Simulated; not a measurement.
# Formation energy and levels of the substitutional impurity Si_Mg in MgO (Fm-3m)

Aim: at which Fermi levels does Si_Mg in MgO (Fm-3m) change its charge? The model is a cell of 54 host atoms with 1 Mg taken out and 1 Si put in.

Main program and level: unnamed code; place-levels on r2SCAN runs: charge-transition levels and formation energies with image-charge correction and potential alignment at the atomic sites; PAW set soft_1.

**What experiment says.**

“Electronic structure of alkaline earth and post-transition metal oxides” (2009, arxiv:0908.1581) quotes from earlier work for MgO, rocksalt (bulk crystal): band gap (literature experimental gap) 7.83 eV [Literature value based on experiment; other listed experimental values range from 7.7 to …].

**1. Set-up**

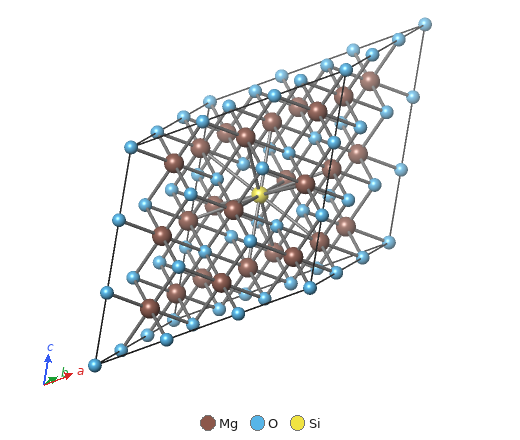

The starting structure, seen slightly off an axis (magnesium brown, oxygen blue, silicon yellow). Bonds to atoms that aren't drawn are left out. Some periodic images of atoms are drawn too.

The cell holds 54 atoms: 26 Mg, 27 O and 1 Si. Cell: a = 8.925 Å, b = 8.925 Å, c = 8.925 Å, α = 60.0°, β = 60.0°, γ = 60.0°. It derives from MgO (space group Fm-3m). Nearest the centre at fractional (0.667, 0.667, 0.333): Si51 at 0.00 Å, O28 at 2.10 Å, O44 at 2.10 Å, O32 at 2.10 Å, O34 at 2.10 Å, O46 at 2.10 Å, O50 at 2.10 Å, Mg9 at 2.98 Å.

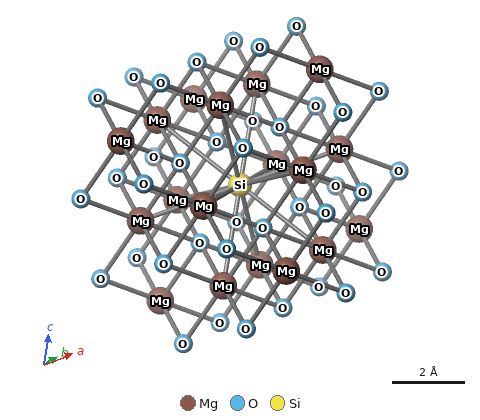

The atoms within 5 Å of the centre.

Screening for the image-charge correction: ε∞ = 3.24, ε0 = 10.37, from a response run on this crystal (DFPT, PBEsol) at that run's own cell.

The cell's shortest repeat is 8.9 Å.

**2. The runs of each charge state**

A transition level is the Fermi level at which two charge states cost the same, so each charge needs its own total energy, at its own relaxed structure.

Random displacements of about 0.05 Å break the site symmetry at the start, so that the relaxation can reach a distorted minimum if there is one. Forces are taken at one point at (¼, ¼, ¼). The cell holds 1 electron more than the neutral one, with a uniform background that keeps it neutral on the whole. The electron count is odd, so at least one spin is unpaired; this run locks the moment at 1 μB.

The sampling was tested on the host first: at the k-points planned (1x1x1 shifted 0.25 0.25 0.25) its energy lies 0.020 eV an atom from the dense-mesh value, under the bound of 0.02 eV set for this test; that bounds the host's error, not the defect's.

One state's input; the others differ in charge, spin, start and seed, and in occupations where the table says so.

Contents of qm1_M1.relax/input.yaml:

```yaml
crystal:
  lattice:
    - [0.0, 6.31124291, 6.31124291]
    - [6.31124291, 0.0, 6.31124291]
    - [6.31124291, 6.31124291, 0.0]
  atoms:
    - { symbol: Mg, position: [0.0, 0.0, 0.0] }
    - { symbol: O, position: [0.16666667, 0.16666667, 0.16666667] }
[... 6 atom lines left out ...]
    - { symbol: Mg, position: [0.0, 0.33333333, 0.33333333] }
[... 3 atom lines left out ...]
    - { symbol: Mg, position: [0.0, 0.66666667, 0.0] }
[... 1 atom line left out ...]
    - { symbol: Mg, position: [0.0, 0.66666667, 0.33333333] }
[... 5 atom lines left out ...]
    - { symbol: Mg, position: [0.33333333, 0.0, 0.33333333] }
[... 6 atom lines left out ...]
    - { symbol: O, position: [0.5, 0.5, 0.5] }
[... 1 atom line left out ...]
    - { symbol: O, position: [0.5, 0.5, 0.83333333] }
[... 1 atom line left out ...]
    - { symbol: O, position: [0.5, 0.83333333, 0.16666667] }
    - { symbol: Mg, position: [0.33333333, 0.66666667, 0.33333333] }
    - { symbol: O, position: [0.5, 0.83333333, 0.5] }
    - { symbol: Mg, position: [0.33333333, 0.66666667, 0.66666667] }
[... 1 atom line left out ...]
    - { symbol: Mg, position: [0.66666667, 0.0, 0.0] }
[... 1 atom line left out ...]
    - { symbol: Mg, position: [0.66666667, 0.0, 0.33333333] }
[... 4 atom lines left out ...]
    - { symbol: O, position: [0.83333333, 0.5, 0.16666667] }
    - { symbol: Mg, position: [0.66666667, 0.33333333, 0.33333333] }
    - { symbol: O, position: [0.83333333, 0.5, 0.5] }
    - { symbol: Mg, position: [0.66666667, 0.33333333, 0.66666667] }
[... 1 atom line left out ...]
    - { symbol: Mg, position: [0.66666667, 0.66666667, 0.0] }
    - { symbol: O, position: [0.83333333, 0.83333333, 0.16666667] }
    - { symbol: Si, position: [0.66666667, 0.66666667, 0.33333333] }
[... 1 atom line left out ...]
    - { symbol: Mg, position: [0.66666667, 0.66666667, 0.66666667] }
    - { symbol: O, position: [0.83333333, 0.83333333, 0.83333333] }
  host:
    repeats: [3, 3, 3]
    atoms:
      - { symbol: Mg, position: [0.0, 0.0, 0.0] }
      - { symbol: O, position: [0.5, 0.5, 0.5] }
total_charge: -1
basis:
  ecutwfc: 500
  xc_grid: 2
hamiltonian:
  xc: r2scan
  pseudopotentials: { kind: paw, paw: { folder: soft_1 } }
kpoints:
  mp_grid: { grid: [1, 1, 1], shift: [0.25, 0.25, 0.25] }
magnetization:
  spin_polarized: true
  initial_magnetization: 1
  spin_locking: { lock_magnetization: hard }
scf:
  occupations: { method: fixed }
  max_iter: 100
output:
  forces: true
  charged_corrections:
    epsilon: 3.24
    static_epsilon: 10.37
    defect_position: [0.666667, 0.666667, 0.333333]
relax:
  f_tol: 0.02
  max_steps: 80
  random_displacement: { amplitude: 0.05, seed: 534 }
checkpoint:
  write: "../qm1_M1.relax.run"
  compress: false
  write_wavefunctions: true
  write_every: 100000
```

Run with:

```sh
$ dft run input.yaml --threads 4 --pin off --max-ram 7536MiB --backend cpu --events-out ev --progress --plain --runs-dir out
```

The relaxed structure is kept and the sampling changed to a 2×2×2 shifted mesh.

The run of this state that the levels use, under r2SCAN:

Contents of qm1_M1.point/input.yaml:

```yaml
crystal:
  checkpoint: "../qm1_M1.relax.run"
  host: checkpoint
total_charge: -1
basis:
  ecutwfc: 500
  xc_grid: 2
hamiltonian:
  xc: r2scan
  pseudopotentials: { kind: paw, paw: { folder: soft_1 } }
kpoints:
  mp_grid: { grid: [2, 2, 2], shift: [0.5, 0.5, 0.5] }
magnetization:
  spin_polarized: true
  initial_magnetization: 1
  spin_locking: { lock_magnetization: hard }
scf:
  occupations: { method: fermi_dirac, width: 0.01 }
  max_iter: 100
output:
  forces: true
  eigenvalues: true
  charged_corrections:
    epsilon: 3.24
    static_epsilon: 10.37
    defect_position: [0.666667, 0.666667, 0.333333]
  eigenstates: { localisation: true }
  populations: true
  efg: {}
checkpoint:
  read: "../qm1_M1.relax.run"
  write: "../qm1_M1.point.run"
  compress: false
  write_wavefunctions: false
  write_every: 100000
```

Relaxations under r2SCAN at one point at (¼, ¼, ¼); times on 4 threads of Arm Neoverse V1, shared host:

| charge | moment (μB) | occupations | outcome | steps | largest displacement against the far atoms (Å) | time |
| --- | --- | --- | --- | --- | --- | --- |
| −1 | 1 | fixed | converged | 14 | 0.34 | 6.3 min |
| 0 | 0 | fixed | converged | 18 | 0.32 | 2.9 min |
| +1 | 1 | fixed | converged | 11 | 0.27 | 4.7 min |
| +2 | 0 | fixed | converged | 6 | 0.25 | 69 s |

Single points under r2SCAN at a 2×2×2 shifted mesh; times on 4 threads of Arm Neoverse V1, shared host:

| charge | moment (μB) | occupations | outcome | time |
| --- | --- | --- | --- | --- |
| −1 | 1 | fermi-dirac | converged | 2.7 min |
| 0 | 0 | fermi-dirac | converged | 63 s |
| +1 | 1 | fermi-dirac | converged | 2.4 min |
| +2 | 0 | fermi-dirac | converged | 60 s |

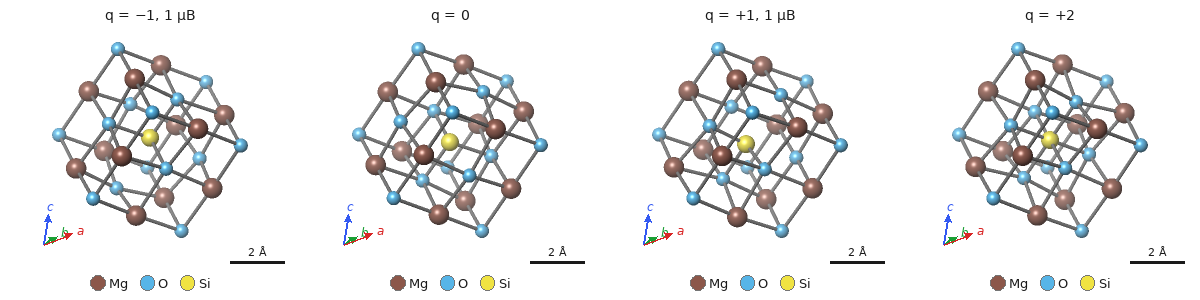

The structures near the centre after relaxation with r2SCAN, by charge.

Distances (Å) from Si51 to the nearest atoms after relaxation with r2SCAN:

| charge | moment (μB) | 1. | 2. | 3. | 4. | 5. | 6. |
| --- | --- | --- | --- | --- | --- | --- | --- |
| −1 | 1 | O 1.85 | O 1.85 | O 1.85 | O 2.54 | O 2.54 | O 2.55 |
| 0 | 0 | O 1.85 | O 1.86 | O 1.86 | O 2.52 | O 2.52 | O 2.52 |
| +1 | 1 | O 1.77 | O 1.77 | O 1.77 | O 2.36 | O 2.36 | O 2.36 |
| +2 | 0 | O 1.85 | O 1.85 | O 1.85 | O 1.85 | O 1.86 | O 1.86 |

**3. place-levels, r2SCAN**

A charged cell interacts with its images and the background, and its potential has another zero than the host's. place-levels removes the first by a point-charge model, screened by the static dielectric constant since the ions have relaxed around the charge, and the second by comparing potentials at atoms far from the defect.

The host is a run of the defect-free crystal in the same cutoffs, grids and k-points, so that basis and sampling errors cancel in part in the differences. The host is run in a cell of 2 atoms on a matching mesh. Its band edges are searched through the zone by a band path, so the gap is smaller than, or equal to, that on the mesh. Chemical potentials are energies per atom of Mg (hcp) and Si (diamond), run with the same functional and cutoff.

Contents of levels.point.yaml:

```yaml
host:
  run: host.point.run
states: [qm1_M1.point.run, q0.point.run, qp1_M1.point.run, qp2.point.run]
geometry_from:
  qm1_M1.point.run: qm1_M1.relax.run
  q0.point.run: q0.relax.run
  qp1_M1.point.run: qp1_M1.relax.run
  qp2.point.run: qp2.relax.run
chemical_potentials:
  Mg:
    energy: -1926.407918
    dataset: "<sha256 of the dataset>"
  Si:
    energy: -639.06578
    dataset: <sha256 of the dataset>
epsilon: 3.24
static_epsilon: 10.37
vertical:
  - { from: qm1_M1.point.run, to: qm1_M1.point_neutral.run }
  - { from: qp1_M1.point.run, to: qp1_M1.point_neutral.run }
  - { from: qp2.point.run, to: qp2.point_neutral.run }
```

Run with:

```sh
$ dft place-levels levels.point.yaml -- --threads 4 --pin off --max-ram 7536MiB
```

Numbers of over 12 decimals in the logs are rounded to 6 here.

The program printed:

```text
[... repeated set-up lines and file paths are left out, and long positions are rounded to six places ...]
(+2/+1) 4.918 eV above the valence edge, 0.760 eV under the conduction edge; not on the lower envelope
(+1/0) 4.325 eV above the valence edge, 1.353 eV under the conduction edge; not on the lower envelope
(0/-1) 5.720 eV above the valence edge (+6.975 eV without the band-filling correction), in the conduction band
(+2/0) 4.621 eV above the valence edge, 1.056 eV under the conduction edge: charges between them are lowest nowhere
formation energy of charge +2: -2.923 eV with the Fermi level at the valence edge
formation energy of charge +1: +1.995 eV with the Fermi level at the valence edge
formation energy of charge 0: +6.320 eV with the Fermi level at the valence edge
formation energy of charge -1: +12.040 eV with the Fermi level at the valence edge
vertical -1 to 0: no energy, since no alignment is typed
  the change from vertical[0].from (qm1_M1.point.run) to vertical[0].to (qm1_M1.point_neutral.run): by its potential at epsilon 3.24 it stands at 0.903 0.504 0.571, with an rms radius of about 4.2 Å (2.6 2.0 2.6 Å across the planes of the cell's vectors); [...]
vertical +1 to 0: no energy, since no alignment is typed
  the change from vertical[1].from (qp1_M1.point.run) to vertical[1].to (qp1_M1.point_neutral.run): by its spins about the atoms it stands at 0.674 0.674 0.340, with an rms radius of about 2.3 Å (1.3 1.3 1.3 Å across the planes of the cell's vectors); [...]
vertical +2 to 0: no energy, since no alignment is typed
  the change from vertical[2].from (qp2.point.run) to vertical[2].to (qp2.point_neutral.run): by its potential at epsilon 3.24 it stands at 0.666 0.666 0.334, with an rms radius of about 4.6 Å (2.7 2.7 2.7 Å across the planes of the cell's vectors); [...]
  edges by r2scan, gap 5.678 eV; the host is sampled to repeats of 17.85 Å
  the defect's cells are sampled to repeats of 17.85 Å, like sampling
  charge +2: -66185.6591 eV with its correction of +0.974 eV, at epsilon 10.37, aligned at sites: -0.0171 eV, mean over 21 atomic sites at or beyond 4.46 Å from the defect at [0.6667, 0.6667, 0.3333], with -0.000000 for the charge's moments and without [...]
  charge +1: -66173.0567 eV with its correction of +0.275 eV, at epsilon 10.37, aligned at sites: +0.0228 eV, mean over 21 atomic sites at or beyond 4.46 Å from the defect at [0.6667, 0.6667, 0.3333], with -0.000000 for the charge's moments and without [...]
  charge 0: +0.000 eV for its dipole among its images, +0.404 omitted
  charge -1: -66146.3882 eV with its correction of +0.137 eV, at epsilon 10.37, aligned at sites: +0.1147 eV, mean over 21 atomic sites at or beyond 4.46 Å from the defect at [0.6667, 0.6667, 0.3333], with -0.000000 for the charge's moments and without [...]
  of states[3] (qp2.point.run): it parts from the run at its places by a charge that spreads by about 2.7 Å along one vector (1.3 Å or more is wide), by its potential at epsilon 3.24, taken for that of held ions (one typed too small widens it), where the cell [...]
  of states[2] (qp1_M1.point.run): it parts from the run at its places by a charge that spreads by about 1.3 Å along one vector (1.3 Å or more is wide), by the spins about the atoms, where the cell does not tell a trapped carrier from a band state. [...]
  of states[1] (q0.point.run): its alignment with the host at atomic sites is doubtful: the cell is too small to show whether the defect's potential has decayed: take a larger one; [...]
  of states[0] (qm1_M1.point.run): it parts from the run at its places by a charge that spreads by about 2.6 Å along one vector (1.3 Å or more is wide), by its potential at epsilon 3.24, taken for that of held ions (one typed too small widens it), where the [...]
  of vertical[0].from (qm1_M1.point.run): its moments are held at its close (magnetization.spin_locking), by a field of 0.284 eV a Bohr magneton, and its energy and levels are of the state that this holds: a run that lets them go can end lower; [...]
  of vertical[1].from (qp1_M1.point.run): stability_check_not_made; [...]
  of vertical[2].from (qp2.point.run): it parts from the run at its places by a charge that spreads by about 2.7 Å along one vector (1.3 Å or more is wide), by its potential at epsilon 3.24, taken for that of held ions (one typed too small widens it), where [...]
```

Elapsed: 0.47 s, on 4 threads of Arm Neoverse V1, shared host.

Levels between the charges placed, in eV above the valence top:

|  | gap (eV) | (+2/+1) | (+1/0) | (0/−1) |
| --- | --- | --- | --- | --- |
| r2SCAN | 5.68 | 4.92 | 4.32 | 5.72 |

Corrections by state:

| charge | moment (μB) | image terms and alignment (eV) | band filling (eV) | ε used | over the lowest of its charge, as the program ranks them, band filling apart (eV) |
| --- | --- | --- | --- | --- | --- |
| +2 | 0.0 | 0.974 | - | 10.37 | 0.000 |
| +1 | 1.0 | 0.275 | - | 10.37 | 0.000 |
| 0 | 0.0 | 0.000 | - | - | 0.000 |
| −1 | 1.0 | 0.137 | -1.255 | 10.37 | 0.000 |

The charged structures listed were also run neutral, and place-levels reads from each pair, by the potential or the spins, how wide the charge is by which they differ; that can be the carrier of either run.

| charge | rms radius (Å) | spread where it is widest against the cell (Å) | wide from (Å) | reading |
| --- | --- | --- | --- | --- |
| +2 | 4.6 | 2.68 | 1.26 | wide |
| +1 | 2.3 | 1.33 | 1.26 | wide |
| −1 | 4.2 | 2.63 | 1.26 | wide |

The neutral runs of these pairs need not share the spin of the lowest neutral state, and very wide values only mean spread over the cell.

From the program's caveats on the states, each cut to its opening words:

- charge +2: it parts from the run at its places by a charge that spreads by about 2.7 Å along one vector (1.3 Å or more is wide), by its potential at epsilon 3.24, taken [...]
- charge +2, +1 (1 μB), 0, −1 (1 μB): its alignment with the host at atomic sites is doubtful: the cell is too small to show whether the defect's potential has decayed: take a larger one
- charge +1 (1 μB): it parts from the run at its places by a charge that spreads by about 1.3 Å along one vector (1.3 Å or more is wide), by the spins about the atoms, where the [...]
- charge +1 (1 μB): the far atoms show a dipole or second moment of the defect's charge, for which the correction takes or leaves out 0.245 eV: further moments aren't read, and [...]
- charge +1 (1 μB), −1 (1 μB): flagged: stability check not made
- charge 0: the far atoms show a dipole or second moment of the defect's charge, for which the correction takes or leaves out 0.404 eV: further moments aren't read, and [...]
- charge −1 (1 μB): it parts from the run at its places by a charge that spreads by about 2.6 Å along one vector (1.3 Å or more is wide), by its potential at epsilon 3.24, taken [...]
- charge −1 (1 μB): a band-filling correction moves a carrier to the host's band edge, which changes its energy by -1.255 eV
- charge −1 (1 μB): the far atoms show a dipole or second moment of the defect's charge, for which the correction takes or leaves out 0.178 eV: further moments aren't read, and [...]
- charge −1 (1 μB): its moments are held at its close (magnetization.spin_locking), by a field of 0.284 eV a Bohr magneton, and its energy and levels are of the state that this [...]

The host's formation energy from the elements is -2.963 eV per atom; it sets how far the chemical potentials can move.

[end of part 1 of 2]

[Logs are printed without paths, hosts, clocks, repeated set-up lines and the standing remarks that a program may print on its own settings, such as how far it seeks lower states.]

[Hosts, paths, dates, database ids (printed as entryN), source tags and the programs' standing remarks are cut or masked in the printed files.]

[Where a table of states has a column of steps, it counts the stored structures, which are thinned; the runs took as many ionic steps or more.]

[A defect's name tells the site on which it was built; relaxed atoms can leave that site.]

[For some hosts the program warned that the k-mesh of the response run may be too coarse for force constants and the static dielectric constant; such warnings are not shown here.]
